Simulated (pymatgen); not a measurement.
# X-ray and neutron powder patterns of CaMg₂S₃O₁₂

CaMg₂S₃O₁₂ in the hexagonal space group P6₃/m, with a = 8.470 Å and c = 7.447 Å (computed by DFT). The two patterns below are simulations from the same structure, for Co Kα radiation (1.7903 Å) and neutrons of 1.5402 Å (without magnetic scattering). The axis d doesn’t depend on the wavelength, so lines of the same planes stand at the same place.

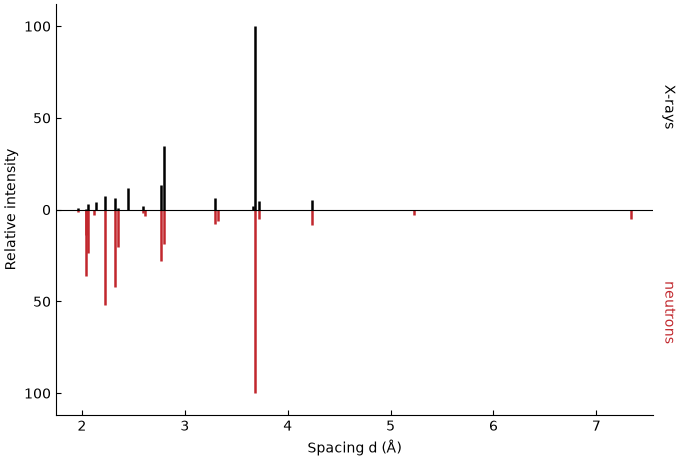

(111), at d = 3.681 Å, is the strongest line with both in the range shown. (212) goes from 8 % with X-rays to 52 % with neutrons. X-rays scatter from electrons, so Ca with 20 of them outweighs O with 8, and the atoms' scattering falls off towards small d. Neutrons scatter from nuclei, without such a fall-off, and with scattering lengths that have nothing to do with the number of electrons: 4.7 fm for Ca, 2.8 fm for S, 5.4 fm for Mg and 5.8 fm for O. The X-ray pattern was computed with B factors of 1.1 to 1.3 Å², the neutron pattern with the atoms at rest. Both patterns are scaled to their strongest line in the range shown; lines under about 0.5 % are missing. The run says nothing on whether this crystal structure is the stable one.

What the underlying runs cost (pymatgen, CaMg2S3O12), all on 1 thread of Arm Neoverse N1, shared host:

| run | wall time |
| --- | --- |
| X-ray powder pattern | 2.7 s |
| neutron powder pattern | 2.7 s |
